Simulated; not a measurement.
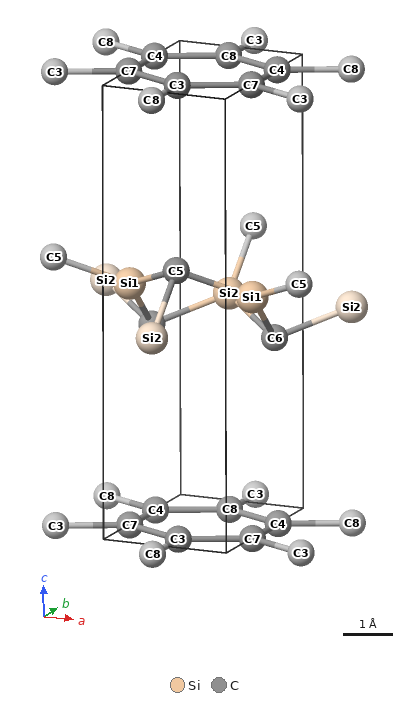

Figure 1. The input geometry (ball-and-stick view of the cell of the calculation, seen slightly off an axis; neighbours outside the cell are drawn fainter; atoms are numbered from 1 in the order of the input). Near neighbours in the crystal (not all of them lie inside the picture): Si has 3 C at 1.73 to 1.75 Å; C has 3 C at 1.46 to 1.55 Å; C has 3 Si at 1.73 to 1.75 Å.

## SiC₃: geometry relaxation (part 1 of 2)

The run: geometry relaxation of SiC₃ (8 atoms in the cell). Method and program: DFT PBE, scalar-relativistic, plane waves, PAW, no spin polarisation.

The structure was made by a generator, so it may or may not be a known phase. Figures and captions count atoms from 1; the log counts them from 0 in places.

## Input file
```yaml
crystal:
  lattice:
    - [2.7381337833, 0.0, 0.0]
    - [-7.05128e-05, 4.3646748178, 0.0]
    - [-0.1917590937, -0.0580979788, 9.6888044677]
  atoms:
    - { symbol: Si, position: [0.9941398367, 0.3551111519, 0.5285071342] }
    - { symbol: Si, position: [0.4902327339, 0.8543549304, 0.472343147] }
    - { symbol: C, position: [0.5078021841, 0.161886639, 0.9996561459] }
    - { symbol: C, position: [0.0078092549, 0.6618675476, 0.9994976629] }
    - { symbol: C, position: [0.4985568987, 0.1572843911, 0.5915440242] }
    - { symbol: C, position: [0.9858211132, 0.654858608, 0.4092942449] }
    - { symbol: C, position: [0.0078263052, 0.3273107798, 0.9996512404] }
    - { symbol: C, position: [0.5078116734, 0.8273259524, 0.9995064005] }
basis:
  ecutwfc: 420
kpoints:
  mp_grid: { grid: [10, 6, 4] }
hamiltonian:
  xc: pbe
scf:
  occupations: { method: gaussian, width: 0.02 }
output:
  forces: true
  stress: true
  eigenvalues: true
relax:
  adjacent_minimum: "off"
  f_tol: 0.01
  max_steps: 80
  cell: { stress_tol: 0.05 }
```

Run as:
```bash
dft run input.yaml --threads 1 --pin off --max-ram 2560MiB --backend cpu --events-out ev --progress --plain --runs-dir out
```

## Log
```
Engine: dft, x86_64-unknown-linux-gnu
Pseudopotentials: kind: paw
Pseudopotential: Si, paw, valence charge 4, recommended cutoff 420 eV (normal), Si.paw
Pseudopotential: C, paw, valence charge 4, recommended cutoff 420 eV (normal), C.paw
Functional definition: PBE
  parameter kappa = 0.804
  parameter beta = 0.06672455060314922
  exchange = pbe_x(kappa = kappa, mu = beta*pi^2/3)
  correlation = pbe_c(beta = beta)
Crystal: 8 atoms, lattice volume = 115.792 Å³
Basis set: ecut = 420 eV, 2297 PW (Γ), exchange–correlation on 40×60×144 points (8 copies of the dense FFT grid, shifted against one another)
Bands: 24, of which v1, the nominal top of the filled ones, is band 16 counted from 1 (15 counted from 0)
Symmetry: 1 space group operations
Space group: P1 (ITA 1), of the structure as read, at distance tolerance 4.9e-5 Å
k-points: 124 of 240 (time reversal used)
Non-local potential: Si, projectors of the file, l = 0: 2, l = 1: 2, l = 2: 2
Non-local potential: C, projectors of the file, l = 0: 2, l = 1: 2, l = 2: 1
PAW form: soft (Blöchl's): semilocal exchange-correlation on the pseudo side does not see the compensation charge
PAW one-centre angular grid: Si, 110 points (default); XC on 64 Gauss nodes
PAW one-centre angular grid: C, 110 points (default); XC on 64 Gauss nodes
Initial density: superposition of atomic densities (neutral atoms: chi_scale 0, normalization atom), corrected by the library's trained network
Initial wavefunctions: pseudopotential atomic-orbital guess
Functional: x = pbe(κ = 0.804, μ = 0.2195149727645171), c = pbe(β = 0.06672455060314922)
SCF iter   1: F=—  HF=-2771.905024 eV  |F-HF|=—  |Δ(HF+E_count)|=         —  Δρ=5.05e-3  dr2=2.31e-2  ethr=1.77e-3  ⟨swp⟩=7.2  Hψ=17588  notcnv=0
preconditioner: auto → none  [insulator: Δε(μ)=0.176 eV  Ē_g=11.959 eV  σ=0.020 eV  W_gap=1.00  n_scr=16 (ndim 8)  ℏωp=19.5 eV  f_vac=0.187  D(μ)=0.00/eV (n_scr^D=0)  ε∞_Penn≈3.7]
SCF iter   2: F=—  HF=-2771.907458 eV  |F-HF|=—  |Δ(HF+E_count)|=   2.43e-3  Δρ=2.34e-3  dr2=3.78e-3  ethr=7.21e-5  ⟨swp⟩=2.5  Hψ=5729  notcnv=0  defer=309
SCF iter   3: F=—  HF=-2771.908904 eV  |F-HF|=—  |Δ(HF+E_count)|=   1.45e-3  Δρ=1.05e-3  dr2=1.10e-3  ethr=1.18e-5  ⟨swp⟩=2.0  Hψ=4922  notcnv=0  defer=324
SCF iter   4: F=—  HF=-2771.909146 eV  |F-HF|=—  |Δ(HF+E_count)|=   2.42e-4  Δρ=2.04e-4  dr2=3.95e-5  ethr=3.43e-6  ⟨swp⟩=2.0  Hψ=4820  notcnv=0  defer=324
SCF iter   5: F=—  HF=-2771.909207 eV  |F-HF|=—  |Δ(HF+E_count)|=   6.09e-5  Δρ=1.91e-4  dr2=1.58e-4  ethr=1.23e-7  ⟨swp⟩=2.2  Hψ=4585  notcnv=0  defer=324
SCF iter   6: F=—  HF=-2771.909185 eV  |F-HF|=—  |Δ(HF+E_count)|=   2.25e-5  Δρ=3.18e-5  dr2=2.02e-6  ethr=1.23e-7  ⟨swp⟩=2.5  Hψ=4404  notcnv=0  defer=324
SCF iter   7: F=—  HF=-2771.909185 eV  |F-HF|=—  |Δ(HF+E_count)|=   2.48e-7  Δρ=1.20e-5  dr2=1.74e-7  ethr=6.31e-9  ⟨swp⟩=2.2  Hψ=4233  notcnv=0  defer=324
SCF iter   8: F=-2771.909185 eV  HF=-2771.909185 eV  |F-HF|=3.96e-8  |Δ(HF+E_count)|=   8.04e-8  Δρ=6.79e-6  dr2=6.68e-8  ethr=3.13e-10  ⟨swp⟩=11.3  Hψ=15329  notcnv=0
SCF 1 converged in 8 iterations: F = -2771.909185 eV  dr2 = 6.68e-8
  greatest PAW one-centre occupation: 0.693 electrons in one spin orbital (limit 2), on the C atom at site 5 (counted from 0), in its partial waves of l = 0
relax step   1: F+E_penalty+E_count = -2771.90918491 eV  Δ(F+E_penalty+E_count) = +0.000e0 eV  max|allowed force component| = 3.995e-1 eV/Å  Δτ_max = 0.0000 Å  P = +0.023 GPa  Ω = 115.792 Å³  (8 SCF iters, dr2 threshold 1.00e-7 eV, accepted)
Crystal: 8 atoms, lattice volume = 116.134 Å³
Initial density: handed on by an earlier stage of this run
Initial wavefunctions: those handed on with the density
iter 1 solved again at ethr=5.40e-6 eV; its pass at ethr=3.10e-3 eV (dr2=1.73e-3 eV) is discarded
SCF iter   1: F=—  HF=-2771.912824 eV  |F-HF|=—  |Δ(HF+E_count)|=         —  Δρ=1.42e-3  dr2=1.76e-3  ethr=5.40e-6  ⟨swp⟩=2.3  Hψ=19752  notcnv=0
preconditioner: auto → none  [insulator: Δε(μ)=0.250 eV  Ē_g=11.966 eV  σ=0.020 eV  W_gap=1.00  n_scr=16 (ndim 8)  ℏωp=19.5 eV  f_vac=0.195  D(μ)=0.00/eV (n_scr^D=0)  ε∞_Penn≈3.7]
SCF iter   2: F=—  HF=-2771.912432 eV  |F-HF|=—  |Δ(HF+E_count)|=   3.91e-4  Δρ=6.96e-4  dr2=6.48e-4  ethr=5.40e-6  ⟨swp⟩=2.2  Hψ=4671  notcnv=0
SCF iter   3: F=—  HF=-2771.912479 eV  |F-HF|=—  |Δ(HF+E_count)|=   4.66e-5  Δρ=5.56e-4  dr2=9.18e-4  ethr=2.03e-6  ⟨swp⟩=2.2  Hψ=4696  notcnv=0
SCF iter   4: F=—  HF=-2771.912356 eV  |F-HF|=—  |Δ(HF+E_count)|=   1.23e-4  Δρ=2.30e-4  dr2=1.03e-4  ethr=2.03e-6  ⟨swp⟩=2.1  Hψ=3863  notcnv=0
SCF iter   5: F=—  HF=-2771.912342 eV  |F-HF|=—  |Δ(HF+E_count)|=   1.45e-5  Δρ=7.66e-5  dr2=2.97e-6  ethr=3.23e-7  ⟨swp⟩=2.3  Hψ=3990  notcnv=0
SCF iter   6: F=-2771.912342 eV  HF=-2771.912342 eV  |F-HF|=1.80e-7  |Δ(HF+E_count)|=   3.11e-7  Δρ=2.64e-5  dr2=4.87e-7  ethr=2.50e-9  ⟨swp⟩=7.4  Hψ=14596  notcnv=0
SCF 2 converged in 6 iterations: F = -2771.912342 eV  dr2 = 4.87e-7
[... from here on the iterations of each SCF are left out, up to the last one ...]
relax step   2: F+E_penalty+E_count = -2771.91234165 eV  Δ(F+E_penalty+E_count) = -3.157e-3 eV  max|allowed force component| = 2.483e-1 eV/Å  Δτ_max = 0.0078 Å  P = +0.035 GPa  Ω = 116.134 Å³  energy of the carried Pulay correction = -5.866e-4 eV  (6 SCF iters, dr2 threshold 8.00e-7 eV, accepted)
Crystal: 8 atoms, lattice volume = 116.842 Å³
Basis set: ecut = 420 eV, 2305 PW (Γ), exchange–correlation on 40×60×144 points (8 copies of the dense FFT grid, shifted against one another)
preconditioner: auto → none  [insulator: Δε(μ)=0.372 eV  Ē_g=11.958 eV  σ=0.020 eV  W_gap=1.00  n_scr=16 (ndim 8)  ℏωp=19.4 eV  f_vac=0.201  D(μ)=0.00/eV (n_scr^D=0)  ε∞_Penn≈3.6]
SCF 3 converged in 7 iterations: F = -2771.913111 eV  dr2 = 3.73e-7
relax step   3: F+E_penalty+E_count = -2771.91311111 eV  Δ(F+E_penalty+E_count) = -7.695e-4 eV  max|allowed force component| = 7.033e-2 eV/Å  Δτ_max = 0.0169 Å  P = +0.048 GPa  Ω = 116.842 Å³  energy of the carried Pulay correction = -1.794e-3 eV  (7 SCF iters, dr2 threshold 8.00e-7 eV, accepted)
Crystal: 8 atoms, lattice volume = 117.168 Å³
Basis set: ecut = 420 eV, 2307 PW (Γ), exchange–correlation on 40×60×144 points (8 copies of the dense FFT grid, shifted against one another)
preconditioner: auto → none  [insulator: Δε(μ)=0.353 eV  Ē_g=11.955 eV  σ=0.020 eV  W_gap=1.00  n_scr=16 (ndim 8)  ℏωp=19.4 eV  f_vac=0.202  D(μ)=0.00/eV (n_scr^D=0)  ε∞_Penn≈3.6]
SCF 4 converged in 6 iterations: F = -2771.912975 eV  dr2 = 2.01e-7
relax step   4: F+E_penalty+E_count = -2771.91297477 eV  Δ(F+E_penalty+E_count) = +1.363e-4 eV  max|allowed force component| = 1.156e-3 eV/Å  Δτ_max = 0.0069 Å  P = -0.004 GPa  Ω = 117.168 Å³  energy of the carried Pulay correction = -2.348e-3 eV  (6 SCF iters, dr2 threshold 3.09e-7 eV, accepted)
Initial wavefunctions: pseudopotential atomic-orbital guess (no wavefunctions were taken with the density)
preconditioner: auto → none  [insulator: Δε(μ)=0.355 eV  Ē_g=11.957 eV  σ=0.020 eV  W_gap=1.00  n_scr=16 (ndim 8)  ℏωp=19.4 eV  f_vac=0.201  D(μ)=0.00/eV (n_scr^D=0)  ε∞_Penn≈3.6]
SCF 5 converged in 7 iterations: F = -2771.915643 eV  dr2 = 2.07e-11
relax step   5: F+E_penalty+E_count = -2771.91564346 eV  Δ(F+E_penalty+E_count) = -2.669e-3 eV  max|allowed force component| = 1.482e-3 eV/Å  Δτ_max = 0.0000 Å  P = +0.029 GPa  Ω = 117.168 Å³  stress off target by 6.44e-2 GPa  SCF on the basis re-selected at this cell (its energy is not comparable with the rows above)  (7 SCF iters)
basis re-selected at this cell: Δ(F+E_penalty+E_count) = -2.669e-3 eV, ΔP = +0.034 GPa vs the last step (what re-selecting the basis moved, of the pressure what is left beyond the Pulay correction that the steps carried, after the strain that the cell walked since its last selection, with what the two solves' SCF thresholds leave and, on support functions, any second-order correction that the steps lacked; it is no measure of the basis error at this ecutwfc). This SCF's stress stands 6.44e-2 GPa from its target on what of the cell is left free (relax.cell.stress_tol is 5.00e-2 GPa) and its largest allowed force component is 1.48e-3 eV/Å (relax.f_tol is 1.00e-2 eV/Å): not within both, so this SCF does not close the relaxation
Crystal: 8 atoms, lattice volume = 117.542 Å³
Basis set: ecut = 420 eV, 2319 PW (Γ), exchange–correlation on 40×60×144 points (8 copies of the dense FFT grid, shifted against one another)
preconditioner: auto → none  [insulator: Δε(μ)=0.361 eV  Ē_g=11.952 eV  σ=0.020 eV  W_gap=1.00  n_scr=16 (ndim 8)  ℏωp=19.4 eV  f_vac=0.205  D(μ)=0.00/eV (n_scr^D=0)  ε∞_Penn≈3.6]
SCF 6 converged in 8 iterations: F = -2771.915146 eV  dr2 = 2.67e-9
relax step   6: F+E_penalty+E_count = -2771.91514610 eV  Δ(F+E_penalty+E_count) = +4.974e-4 eV  max|allowed force component| = 1.072e-2 eV/Å  Δτ_max = 0.0082 Å  P = +0.002 GPa  Ω = 117.542 Å³  energy of the carried Pulay correction = -6.405e-4 eV  (8 SCF iters, dr2 threshold 1.04e-8 eV, accepted)
Crystal: 8 atoms, lattice volume = 118.123 Å³
Basis set: ecut = 420 eV, 2337 PW (Γ), exchange–correlation on 40×60×144 points (8 copies of the dense FFT grid, shifted against one another)
preconditioner: auto → none  [insulator: Δε(μ)=0.361 eV  Ē_g=11.947 eV  σ=0.020 eV  W_gap=1.00  n_scr=16 (ndim 8)  ℏωp=19.3 eV  f_vac=0.210  D(μ)=0.00/eV (n_scr^D=0)  ε∞_Penn≈3.6]
SCF 7 converged in 9 iterations: F = -2771.914289 eV  dr2 = 7.69e-10
relax step   7: F+E_penalty+E_count = -2771.91428884 eV  Δ(F+E_penalty+E_count) = +8.573e-4 eV  max|allowed force component| = 8.812e-3 eV/Å  Δτ_max = 0.0155 Å  P = -0.015 GPa  Ω = 118.123 Å³  energy of the carried Pulay correction = -1.627e-3 eV  (9 SCF iters, dr2 threshold 7.19e-9 eV, accepted)
Crystal: 8 atoms, lattice volume = 118.335 Å³
Basis set: ecut = 420 eV, 2341 PW (Γ), exchange–correlation on 40×60×144 points (8 copies of the dense FFT grid, shifted against one another)
preconditioner: auto → none  [insulator: Δε(μ)=0.359 eV  Ē_g=11.948 eV  σ=0.020 eV  W_gap=1.00  n_scr=16 (ndim 8)  ℏωp=19.3 eV  f_vac=0.211  D(μ)=0.00/eV (n_scr^D=0)  ε∞_Penn≈3.6]
SCF 8 converged in 10 iterations: F = -2771.913969 eV  dr2 = 5.75e-11
relax step   8: F+E_penalty+E_count = -2771.91396879 eV  Δ(F+E_penalty+E_count) = +3.200e-4 eV  max|allowed force component| = 5.755e-3 eV/Å  Δτ_max = 0.0103 Å  P = -0.010 GPa  Ω = 118.335 Å³  energy of the carried Pulay correction = -1.986e-3 eV  (10 SCF iters, accepted)
Crystal: 8 atoms, lattice volume = 118.456 Å³
Basis set: ecut = 420 eV, 2343 PW (Γ), exchange–correlation on 40×60×144 points (8 copies of the dense FFT grid, shifted against one another)
preconditioner: auto → none  [insulator: Δε(μ)=0.356 eV  Ē_g=11.948 eV  σ=0.020 eV  W_gap=1.00  n_scr=16 (ndim 8)  ℏωp=19.3 eV  f_vac=0.211  D(μ)=0.00/eV (n_scr^D=0)  ε∞_Penn≈3.6]
SCF 9 converged in 10 iterations: F = -2771.913801 eV  dr2 = 5.23e-11
relax step   9: F+E_penalty+E_count = -2771.91380121 eV  Δ(F+E_penalty+E_count) = +1.676e-4 eV  max|allowed force component| = 5.433e-3 eV/Å  Δτ_max = 0.0141 Å  P = -0.001 GPa  Ω = 118.456 Å³  energy of the carried Pulay correction = -2.190e-3 eV  (10 SCF iters, accepted)
Crystal: 8 atoms, lattice volume = 118.538 Å³
preconditioner: auto → none  [insulator: Δε(μ)=0.353 eV  Ē_g=11.948 eV  σ=0.020 eV  W_gap=1.00  n_scr=16 (ndim 8)  ℏωp=19.3 eV  f_vac=0.212  D(μ)=0.00/eV (n_scr^D=0)  ε∞_Penn≈3.6]
SCF 10 converged in 11 iterations: F = -2771.913725 eV  dr2 = 2.24e-11
relax step  10: F+E_penalty+E_count = -2771.91372479 eV  Δ(F+E_penalty+E_count) = +7.642e-5 eV  max|allowed force component| = 1.074e-2 eV/Å  Δτ_max = 0.0280 Å  P = +0.012 GPa  Ω = 118.538 Å³  energy of the carried Pulay correction = -2.329e-3 eV  (11 SCF iters, accepted)
Crystal: 8 atoms, lattice volume = 118.602 Å³
preconditioner: auto → none  [insulator: Δε(μ)=0.352 eV  Ē_g=11.948 eV  σ=0.020 eV  W_gap=1.00  n_scr=16 (ndim 8)  ℏωp=19.3 eV  f_vac=0.212  D(μ)=0.00/eV (n_scr^D=0)  ε∞_Penn≈3.6]
SCF 11 converged in 9 iterations: F = -2771.913744 eV  dr2 = 3.61e-9
relax step  11: F+E_penalty+E_count = -2771.91374373 eV  Δ(F+E_penalty+E_count) = -1.894e-5 eV  max|allowed force component| = 2.346e-2 eV/Å  Δτ_max = 0.0638 Å  P = +0.025 GPa  Ω = 118.602 Å³  energy of the carried Pulay correction = -2.434e-3 eV  (9 SCF iters, dr2 threshold 7.39e-9 eV, accepted)
Crystal: 8 atoms, lattice volume = 118.429 Å³
preconditioner: auto → none  [insulator: Δε(μ)=0.360 eV  Ē_g=11.953 eV  σ=0.020 eV  W_gap=1.00  n_scr=16 (ndim 8)  ℏωp=19.3 eV  f_vac=0.209  D(μ)=0.00/eV (n_scr^D=0)  ε∞_Penn≈3.6]
SCF 12 converged in 9 iterations: F = -2771.914243 eV  dr2 = 1.20e-8
relax step  12: F+E_penalty+E_count = -2771.91424295 eV  Δ(F+E_penalty+E_count) = -4.992e-4 eV  max|allowed force component| = 3.799e-2 eV/Å  Δτ_max = 0.1072 Å  P = +0.030 GPa  Ω = 118.429 Å³  energy of the carried Pulay correction = -2.140e-3 eV  (9 SCF iters, dr2 threshold 3.44e-8 eV, accepted)
Crystal: 8 atoms, lattice volume = 118.093 Å³
Basis set: ecut = 420 eV, 2335 PW (Γ), exchange–correlation on 40×60×144 points (8 copies of the dense FFT grid, shifted against one another)
preconditioner: auto → none  [insulator: Δε(μ)=0.382 eV  Ē_g=11.962 eV  σ=0.020 eV  W_gap=1.00  n_scr=16 (ndim 8)  ℏωp=19.3 eV  f_vac=0.206  D(μ)=0.00/eV (n_scr^D=0)  ε∞_Penn≈3.6]
SCF 13 converged in 9 iterations: F = -2771.915053 eV  dr2 = 2.52e-8
relax step  13: F+E_penalty+E_count = -2771.91505342 eV  Δ(F+E_penalty+E_count) = -8.105e-4 eV  max|allowed force component| = 4.351e-2 eV/Å  Δτ_max = 0.1562 Å  P = +0.032 GPa  Ω = 118.093 Å³  energy of the carried Pulay correction = -1.571e-3 eV  (9 SCF iters, dr2 threshold 9.02e-8 eV, accepted)
Crystal: 8 atoms, lattice volume = 117.849 Å³
Basis set: ecut = 420 eV, 2331 PW (Γ), exchange–correlation on 40×60×144 points (8 copies of the dense FFT grid, shifted against one another)
preconditioner: auto → none  [insulator: Δε(μ)=0.350 eV  Ē_g=11.953 eV  σ=0.020 eV  W_gap=1.00  n_scr=16 (ndim 8)  ℏωp=19.3 eV  f_vac=0.206  D(μ)=0.00/eV (n_scr^D=0)  ε∞_Penn≈3.6]
SCF 14 converged in 8 iterations: F = -2771.915675 eV  dr2 = 5.60e-8
relax step  14: F+E_penalty+E_count = -2771.91567481 eV  Δ(F+E_penalty+E_count) = -6.214e-4 eV  max|allowed force component| = 2.618e-2 eV/Å  Δτ_max = 0.0270 Å  P = +0.016 GPa  Ω = 117.849 Å³  energy of the carried Pulay correction = -1.159e-3 eV  (8 SCF iters, dr2 threshold 1.18e-7 eV, accepted)
Crystal: 8 atoms, lattice volume = 117.602 Å³
preconditioner: auto → none  [insulator: Δε(μ)=0.361 eV  Ē_g=11.954 eV  σ=0.020 eV  W_gap=1.00  n_scr=16 (ndim 8)  ℏωp=19.4 eV  f_vac=0.204  D(μ)=0.00/eV (n_scr^D=0)  ε∞_Penn≈3.6]
SCF 15 converged in 7 iterations: F = -2771.916174 eV  dr2 = 1.29e-8
relax step  15: F+E_penalty+E_count = -2771.91617374 eV  Δ(F+E_penalty+E_count) = -4.989e-4 eV  max|allowed force component| = 1.473e-2 eV/Å  Δτ_max = 0.0076 Å  P = -0.010 GPa  Ω = 117.602 Å³  energy of the carried Pulay correction = -7.424e-4 eV  (7 SCF iters, dr2 threshold 4.28e-8 eV, accepted)
Crystal: 8 atoms, lattice volume = 117.691 Å³
preconditioner: auto → none  [insulator: Δε(μ)=0.358 eV  Ē_g=11.953 eV  σ=0.020 eV  W_gap=1.00  n_scr=16 (ndim 8)  ℏωp=19.4 eV  f_vac=0.206  D(μ)=0.00/eV (n_scr^D=0)  ε∞_Penn≈3.6]
SCF 16 converged in 7 iterations: F = -2771.916029 eV  dr2 = 1.05e-9
relax step  16: F+E_penalty+E_count = -2771.91602859 eV  Δ(F+E_penalty+E_count) = +1.451e-4 eV  max|allowed force component| = 1.260e-2 eV/Å  Δτ_max = 0.0022 Å  P = +0.004 GPa  Ω = 117.691 Å³  energy of the carried Pulay correction = -8.935e-4 eV  (7 SCF iters, dr2 threshold 1.36e-8 eV, accepted)
Crystal: 8 atoms, lattice volume = 117.686 Å³
preconditioner: auto → none  [insulator: Δε(μ)=0.357 eV  Ē_g=11.952 eV  σ=0.020 eV  W_gap=1.00  n_scr=16 (ndim 8)  ℏωp=19.4 eV  f_vac=0.206  D(μ)=0.00/eV (n_scr^D=0)  ε∞_Penn≈3.6]
SCF 17 converged in 8 iterations: F = -2771.916052 eV  dr2 = 6.24e-9
relax step  17: F+E_penalty+E_count = -2771.91605240 eV  Δ(F+E_penalty+E_count) = -2.381e-5 eV  max|allowed force component| = 2.455e-3 eV/Å  Δτ_max = 0.0163 Å  P = +0.004 GPa  Ω = 117.686 Å³  energy of the carried Pulay correction = -8.841e-4 eV  (8 SCF iters, dr2 threshold 9.92e-9 eV, accepted)
iter 1 solved again at ethr=6.78e-7 eV; its pass at ethr=3.10e-3 eV (dr2=2.17e-4 eV) is discarded
SCF iter   1: F=—  HF=-2771.916978 eV  |F-HF|=—  |Δ(HF+E_count)|=         —  Δρ=2.28e-5  dr2=1.00e-7  ethr=6.78e-7  ⟨swp⟩=3.4  Hψ=26723  notcnv=0
eigensolver tolerance schedule: the retry pair's looser diagonalisation over-reported the residual by 2162.18 of it (diagonalisation noise at 0.90 of the residual, at the tolerance the schedule requests for it); recorded, not acted on — ethr = c·dr2/N_el stays at c = 1.0e-1
preconditioner: auto → none  [insulator: Δε(μ)=0.357 eV  Ē_g=11.954 eV  σ=0.020 eV  W_gap=1.00  n_scr=16 (ndim 8)  ℏωp=19.4 eV  f_vac=0.206  D(μ)=0.00/eV (n_scr^D=0)  ε∞_Penn≈3.6]
SCF iter   2: F=—  HF=-2771.917000 eV  |F-HF|=—  |Δ(HF+E_count)|=   2.20e-5  Δρ=1.15e-5  dr2=2.55e-8  ethr=3.14e-10  ⟨swp⟩=3.3  Hψ=6271  notcnv=0
SCF iter   3: F=—  HF=-2771.917000 eV  |F-HF|=—  |Δ(HF+E_count)|=   1.69e-7  Δρ=4.62e-6  dr2=8.89e-9  ethr=7.96e-11  ⟨swp⟩=2.1  Hψ=4388  notcnv=0
SCF iter   4: F=—  HF=-2771.917000 eV  |F-HF|=—  |Δ(HF+E_count)|=   2.71e-8  Δρ=9.43e-7  dr2=2.00e-9  ethr=2.78e-11  ⟨swp⟩=2.0  Hψ=4640  notcnv=0
SCF iter   5: F=—  HF=-2771.917000 eV  |F-HF|=—  |Δ(HF+E_count)|=  3.96e-10  Δρ=6.88e-7  dr2=1.65e-9  ethr=6.25e-12  ⟨swp⟩=2.0  Hψ=3942  notcnv=0
SCF iter   6: F=—  HF=-2771.917000 eV  |F-HF|=—  |Δ(HF+E_count)|=  1.16e-10  Δρ=2.95e-7  dr2=2.50e-10  ethr=5.16e-12  ⟨swp⟩=1.0  Hψ=2976  notcnv=0
SCF iter   7: F=-2771.917000 eV  HF=-2771.917000 eV  |F-HF|=9.55e-12  |Δ(HF+E_count)|=  3.18e-12  Δρ=9.79e-8  dr2=1.66e-11  ethr=1.00e-12  ⟨swp⟩=4.9  Hψ=9468  notcnv=0
SCF 18 converged in 7 iterations: F = -2771.917000 eV  dr2 = 1.66e-11
relax step  18: F+E_penalty+E_count = -2771.91699982 eV  Δ(F+E_penalty+E_count) = -9.474e-4 eV  max|allowed force component| = 2.462e-3 eV/Å  Δτ_max = 0.0000 Å  P = +0.016 GPa  Ω = 117.686 Å³  stress off target by 2.82e-2 GPa  SCF on the basis re-selected at this cell (its energy is not comparable with the rows above)  (7 SCF iters)
```

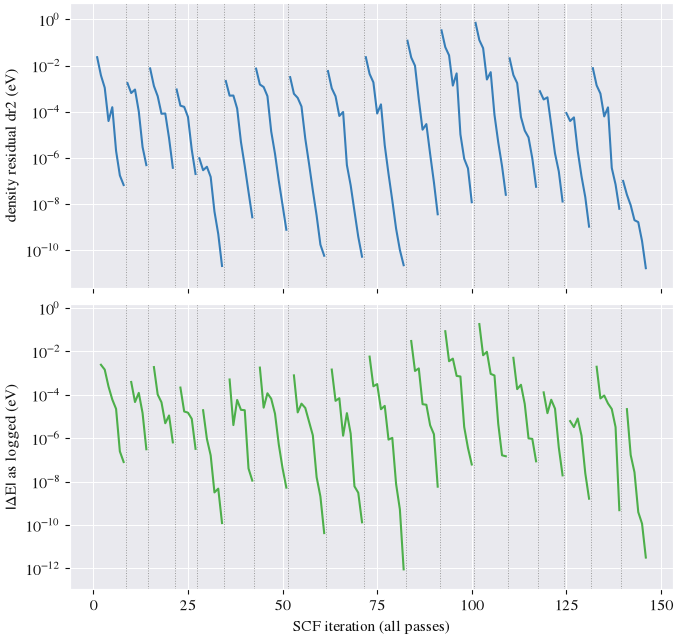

Figure 2. Convergence of the self-consistent field: density residual dr2 and size of the energy change against the SCF iteration. The dotted lines part the SCF passes of the relaxation: geometry steps, rejected trials and re-solves on a re-selected basis. The 18 passes take 6 to 11 iterations each, 146 in all.

Timing: the PBE cell relaxation behind this (8 atoms in its input) took 3.4 min on one thread of AMD EPYC 9B45 (Zen 5), with a peak memory of 0.61 GiB. The host was shared, and the program was a development build.
